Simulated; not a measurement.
# Angle-resolved view of monolayer H-MoSe2, part 5 of 5

How far below the vacuum do the levels of monolayer H-MoSe2 lie, and where along the normal do they sit?

From the literature, measured:
- Band energy, valence band maximum at K minus that at Gamma: 0.44 eV (micro-ARPES; exfoliated monolayer, graphene cap, graphite support; 110 K; Monolayer on graphite with graphene cap; analyzer energy resolution about 50 meV). “Determination of band offsets, hybridization, and exciton binding in 2D semiconductor heterostructures”, 2017, pmc:5298850.
- Spin–orbit splitting, valence band splitting at K: 180 meV (ARPES (earlier work); monolayer MoSe2; rounded literature value quoted for comparison). Quoted in “Electronic Structure, Surface Doping, and Optical Response in Epitaxial WSe2 Thin Films”, 2016, arxiv:1603.06308.
- Band energy, conduction band Q point against Fermi level: 0.86 eV (scanning tunneling spectroscopy; MBE-grown single layer on graphite; 77 K; sample bias relative to Fermi level; depends on doping and substrate alignment; compare only differences between critical points). “Probing critical point energies of transition metal dichalcogenides: surprising indirect gap of single layer SL-WSe2”, 2014, arxiv:1412.8487.

DFT, PBE, plane-wave PAW, default files, scalar-relativistic (the session's first sound run).

So far. Step 6 (A slab without images along the normal): The ionisation potential, upper vacuum level less the lowest empty level (Kohn–Sham affinity) and gap on the k-mesh move by 0.00 eV at most against the base run, and the converged energy is the same to the last digits.

### 8. Other settings

This step: DFT, PBE, plane-wave PAW, default files, scalar-relativistic; changed: scf.occupations.method = "methfessel_paxton", scf.occupations.width = 0.3, basis.ecutwfc = "51.4 Ry", scf.mixing.algorithm = "msr1", scf.mixing.beta = 0.1.

Other settings are tried.

input.yaml reads:

```yaml
crystal:
  lattice:
    - [3.2880000002, 0.0, 0.0]
    - [-1.6440000001, 2.8474915278, 0.0]
    - [0.0, 0.0, 18.225]
  atoms:
    - { symbol: Se, position: [0.6666666667, 0.3333333333, 0.5918096258] }
    - { symbol: Mo, position: [0.3333333333, 0.6666666667, 0.5] }
    - { symbol: Se, position: [0.6666666667, 0.3333333333, 0.4081903742] }
kpoints:
  mp_grid: { grid: [12, 12, 1] }
scf:
  occupations: { method: methfessel_paxton, width: 0.3 }
  n_extra_bands: 8
  mixing: { algorithm: msr1, beta: 0.1 }
hamiltonian:
  xc: pbe
  pseudopotentials: { kind: paw }
output:
  forces: true
  write_potential: true
  volumetric_format: []
  dos:
    projected: true
    de: 0.05
    e_range: [-30, 12]
    method: { smearing: { sigma: 0.12, scheme: gaussian } }
basis:
  ecutwfc: "51.4 Ry"
```

The run is started by

```console
$ dft run input.yaml --threads 2 --pin off --max-ram 4096MiB --backend cpu --events-out ev --progress --plain --runs-dir out
```

Numbers of over 12 decimals in the logs are rounded to 6 here.

Log:

```text
[...]
Crystal: 3 atoms, lattice volume = 170.633 Å³
Basis set: ecut = 699.332627 eV, 7117 PW (Γ), exchange–correlation on 60×60×320 points (8 copies of the dense FFT grid, shifted against one another)
Bands: 31, of which v1, the nominal top of the filled ones, is band 23 counted from 1 (22 counted from 0)
Symmetry: 12 space group operations
[...]
k-points: 19 of 144 (time reversal used)
[...]
SCF iter   1: F=—  HF=-15896.214630 eV  |F-HF|=—  |Δ(HF+E_count)|=         —  Δρ=3.00e-3  dr2=5.14e-3  ethr=1.77e-3  ⟨swp⟩=8.1  Hψ=2801  notcnv=0
[...]
SCF iter   8: F=-15896.220966 eV  HF=-15896.220966 eV  |F-HF|=8.06e-9  |Δ(HF+E_count)|=   4.50e-8  S|Δr|=    0.00e0  Δρ=2.37e-6  dr2=9.89e-9  ethr=1.08e-10  ⟨swp⟩=9.4  Hψ=3920  notcnv=0
SCF 1 converged in 8 iterations: F = -15896.220966 eV  dr2 = 9.89e-9
[...]
SCF converged after 8 iterations
Stability not checked: this state was not tested for a lower state beside it, because cold or Methfessel-Paxton smearing, or corrected tetrahedra, fill the levels in a way that the test cannot read (fill_not_monotonic; see scf.lower_state_search)
an eigenvalue changed by more than its tolerance at an iteration that met the thresholds in force, so the SCF went on 1 time: the last check found none over its tolerance
Free energy (F): -15896.220966 eV
[...]
Internal energy: -15896.221055 eV  (E = F + TS)
E sigma→0 (E₀):  -15896.220988 eV
Entropy (-TS):   0.000088 eV (0.029 meV/atom)
Fermi energy:    1.615626 eV
Step filling:    the computed levels leave a gap of 1.5373 eV = 5.1 smearing widths at the electron count; against every level under it full and every level over it empty, smearing changes F+E_penalty+E_count by +5.50e-3 meV and its σ→0 estimate by -0.017 meV
[...]
--- Forces (eV/Å), atoms counted from 1 ---
  atom   1  Se     0.00000000     0.00000000     0.11101673
  atom   2  Mo     0.00000000    -0.00000000     0.00000000
  atom   3  Se     0.00000000     0.00000000    -0.11101673
  max |Σ_I F_I| component: 4.86e-17 eV/Å
--- Band table (eV; the first three rows and the last of 19) ---
  k-point 0: bands = [... 19 lower, -1.0536, -0.2450, -0.2450, 0.5262, 3.7771, 3.7771, 4.0071, 4.0071, ... 4 higher]
  k-point 1: bands = [... 19 lower, -1.1418, -0.4036, -0.1227, 0.5027, 3.4979, 3.5703, 3.8601, 3.9214, ... 4 higher]
  k-point 2: bands = [... 19 lower, -0.8705, -0.7801, -0.1699, 0.3585, 2.9310, 3.2222, 3.5142, 4.2435, ... 4 higher]
  k-point 18: bands = [... 19 lower, -2.5383, -2.1197, -1.3051, 0.8687, 2.4060, 3.4175, 3.9832, 5.3187, ... 4 higher]
```

Wall time 11 s (2 threads of Arm Neoverse V2, shared host); peak memory 0.58 GiB; 22 s of CPU time.

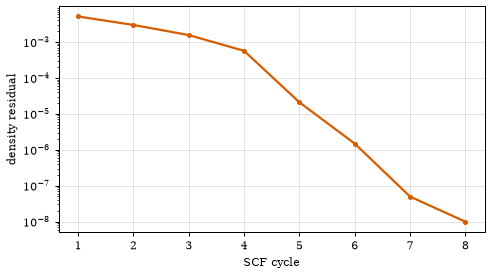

Residual by cycle in this run.

The run finished with changed settings (scf.occupations.method = "methfessel_paxton", scf.occupations.width = 0.3, basis.ecutwfc = "51.4 Ry", scf.mixing.algorithm = "msr1" and scf.mixing.beta = 0.1); it serves as a test.

Side by side:

| quantity | this run | sound run | difference |
| --- | --- | --- | --- |
| free energy (eV) | -15896.22 | -15896.22 | -0.00254 |
| energy at zero smearing (eV) | -15896.22 | -15896.22 | -0.00257 |
| Fermi energy (eV) | 1.6156 | 1.6361 | -0.0205 |

### 9. Results

| Item | Value |
| --- | --- |
| ionisation potential | 5.29 eV |
| electron affinity (Kohn–Sham) | 3.75 eV |

**Reading.** The valence top of monolayer H-MoSe2 lies 5.29 eV below the vacuum and the lowest empty level 3.75 eV without spin–orbit coupling (5.19 and 3.76 eV with it). The gap on the path is direct at K; with spin–orbit coupling it is direct at K, 1.43 eV. The scalar-relativistic gap is 0.65 eV wider than in the crystal as given, the usual direction, since the bands that disperse along the stacking narrow in few sheets; relaxation of the sheet may add to it. At 1486.7 eV the valence spectrum has its highest listed peaks within 13 eV at 1.7 eV (Se 4p), 3.0 eV (Se 4p), 3.7 eV (Se 4p), 4.8 eV (Se 4p) and 12.4 eV (Se 4s). The shell named is the one with most of the intensity, cross sections included, not always the one with most states there. In the main run, from 1486.7 eV towards hard X-rays the Se 4s share grows by 24 points, as its cross section falls more slowly with photon energy than those of the shells it gains on. With spin-orbit coupling on, the ionisation potential moves from 5.29 to 5.19 eV. With Coulomb interaction cut along the normal, the ionisation potential stays within 0.02 eV. Against experiment, the valence top at K less that at Γ, with spin–orbit coupling, is 0.42 eV here and 0.44 eV measured (“Determination of band offsets, hybridization, and exciton binding in 2D semiconductor heterostructures”, 2017, pmc:5298850), alike to 0.05 eV. Against experiment, the spin–orbit splitting of the valence top at K is 0.18 eV here and 0.18 eV measured (quoted in “Electronic Structure, Surface Doping, and Optical Response in Epitaxial WSe2 Thin Films”, 2016, arxiv:1603.06308), alike to 0.05 eV. The in-plane lattice is the parent's, not this functional's own, and band edges are sensitive to such strain. The affinity uses the Kohn–Sham gap, which is too small, so the true affinity is lower and the true ionisation potential usually higher.

[Logs are printed without paths, hosts, clocks, repeated set-up lines and the standing remarks that a program may print on its own settings, such as how far it seeks lower states.]

[Hosts, paths, dates, database ids (printed as entryN), source tags and the programs' standing remarks are cut or masked in the printed files.]

[Maps of the electrostatic potential energy from the program leave out the sawtooth potential of an applied field or a dipole correction, so their vacuum need not be flat; work functions include it.]
